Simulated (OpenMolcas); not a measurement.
## Run report: V⁴⁺, multiconfigurational calculation

- system: V⁴⁺, among 4 point charges of −3 e at 2.04 Å, tetrahedron (Td), whose field is part of the energies.
- method: state-averaged SS-CASPT2, IPEA shift 0.25, imaginary shift 0.1 hartree, closed shells 3s 3p correlated, active space 1 electron in the shell 3d, basis ANO-RCC-VDZP, DKH2 scalar Hamiltonian, spin-orbit coupling by RASSI with atomic mean-field integrals (OpenMolcas)

**Results in brief**

```
                                 quantity                                                                 value
                                  outcome                                                             converged
      energy of the lowest spin-free term                                                    −957.34115 hartree
    energy of the lowest spin-orbit level                                                    −957.34133 hartree
                CASPT2 correlation energy                                                       −0.1939 hartree
largest spread among components of a term                                                             98.0 cm⁻¹
                  lowest reference weight                                                                 0.966
                                 hardware  1 thread of Arm Neoverse V1, 24 GiB of memory available, shared host
                                wall time                                                                0.62 s
```

**Remarks**

The components of ²T2, which symmetry makes degenerate, are split by 98 cm⁻¹ in CASPT2. This is an artefact; the levels of such states rest on averages and are uncertain by about as much. To bear in mind: point charges lack covalency, field too small at true ligand charges.

**Input file**
```
&GATEWAY
Coord
1

V 0.0 0.0 0.0
Basis=ANO-RCC-VDZP
Group=NoSym
NoMove
AngMom=0.0 0.0 0.0
AMFI
XField
4 Angstrom 0
1.177795 1.177795 1.177795 -3.000000
1.177795 -1.177795 -1.177795 -3.000000
-1.177795 1.177795 -1.177795 -3.000000
-1.177795 -1.177795 1.177795 -3.000000
&SEWARD
&RASSCF
FileOrb=start.orb
Symmetry=1
Spin=2
nActEl=1 0 0
Inactive=9
Ras2=5
CIRoot=5 5 1
SDav=5
CIMx=300
Iter=120 100
PrWF=0.3
OrbListing=Nothing
MaxOrb=0
>>> COPY $Project.JobIph JOB001
&RASSI
NrOfJobIphs=1 5
1 2 3 4 5
IphNames
JOB001
EJob
SpinOrbit
DIPRint=1.0
SOCoupling=1000.0
Subsets=2
Property=9
'ANGMOM' 1 'ANGMOM' 2 'ANGMOM' 3 'MLTPL  1' 1 'MLTPL  1' 2 'MLTPL  1' 3
'AMFI' 1 'AMFI' 2 'AMFI' 3
SOProperty=3
'ANGMOM' 1 'ANGMOM' 2 'ANGMOM' 3
>>> COPY JOB001 $Project.JobIph
&CASPT2
Multistate=5 1 2 3 4 5
NoMult
Frozen=5
IPEA=0.25
Imaginary=0.1
MaxIter=60
WThr=0.0 0.3 0.05
PrWF=0.5
NoMix
```

The file start.orb holds starting orbitals from an earlier step. A driver script formed the levels outside the program, from RASSI's spin-orbit matrix and the CASPT2 energies (for multi-state variants, the effective Hamiltonian), averaged over the components of each term or state. The log and the time are those of the CASPT2 step.

Run as:
```bash
OMP_NUM_THREADS=1 MOLCAS_MEM=1689 MOLCAS_PROJECT=a pymolcas a.inp > a.log  # once for each step of the input, in one work folder
```

**Output (extracts)**
```
--- CASPT2 ---
Orbital specifications:
      -----------------------

      Symmetry species                           1
                                                 a
      Frozen orbitals                            5
      Inactive orbitals                          4
      Active orbitals                            5
      Secondary orbitals                        20
      Deleted orbitals                           0
      Number of basis functions                 34
Type of calculation                        SS-CASPT2
      Fock operator                              state-specific
      IPEA shift                                 0.25
      Real shift                                 0.00
      Imaginary shift                            0.10
      The input orbitals will be transformed to quasi-canonical
Reference energy:        -957.1472930097
      E2 (Non-variational):      -0.1938000604
      Shift correction:          -0.0000672146
      E2 (Variational):          -0.1938672750
      Total energy:            -957.3411602847
      Residual norm:              0.0000002770
      Reference weight:           0.96613
      Contributions to the CASPT2 correlation energy
      Active & Virtual Only:         -0.0000000000
      One Inactive Excited:          -0.0367357376
      Two Inactive Excited:          -0.1570643228
Reference energy:        -957.1472930097
      E2 (Non-variational):      -0.1937722328
      Shift correction:          -0.0000671581
      E2 (Variational):          -0.1938393908
      Total energy:            -957.3411324005
      Residual norm:              0.0000002752
      Reference weight:           0.96614
      Contributions to the CASPT2 correlation energy
      Active & Virtual Only:         -0.0000000000
      One Inactive Excited:          -0.0367070065
      Two Inactive Excited:          -0.1570652262
::    CASPT2 Root  1     Total energy:   -957.34116028
::    CASPT2 Root  2     Total energy:   -957.34113240
::    CASPT2 Root  3     Total energy:   -957.33156656
::    CASPT2 Root  4     Total energy:   -957.33157020
::    CASPT2 Root  5     Total energy:   -957.33112358
```

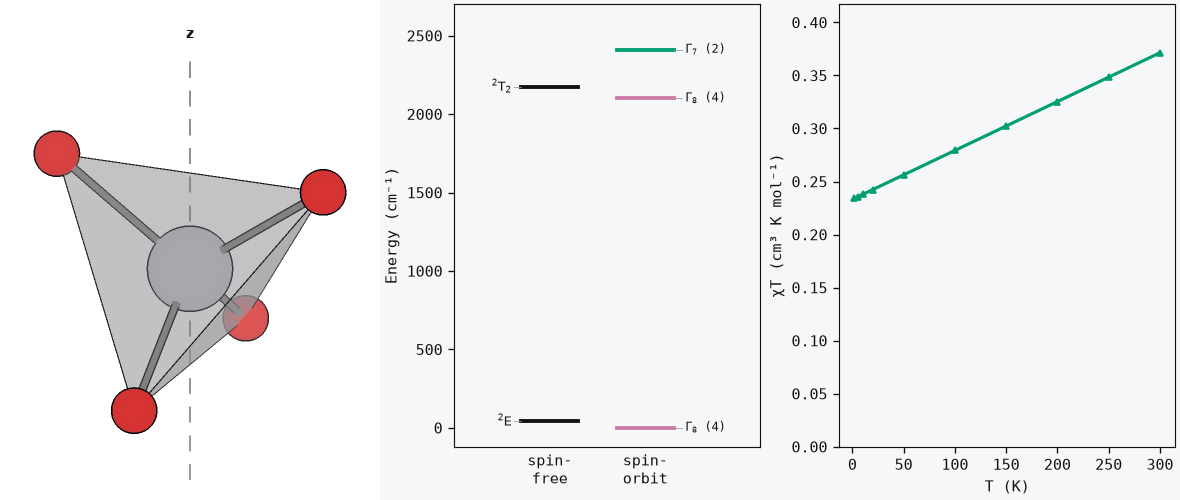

*V⁴⁺ (3d) among 4 point charges of −3 e at 2.04 Å, arranged as: tetrahedron (Td), with its levels and susceptibility. Labels give the representation in O, Td, D4 or D3 as the site allows (double group for half-integer spin) where it could be assigned and, in brackets, the degeneracy; spin-free states, where drawn, share the zero of the spin-orbit levels. Powder susceptibility by Van Vleck's formula.*

The ground level is Γ₈, 4-fold degenerate, 100 % from states of spin multiplicity 2. The next level lies at 2,100 cm⁻¹ (Γ₈). The lowest spin-free state is ²E, from the free-ion D term; of the same spin there follows at 2,130 cm⁻¹ (²T₂) above it. A ligand-field fit to the spin-free states gives |10Dq| = 2,130 cm⁻¹. χT is 0.234 cm³ K mol⁻¹ at 2 K and 0.371 at 300 K, an effective moment of 1.72 μB.
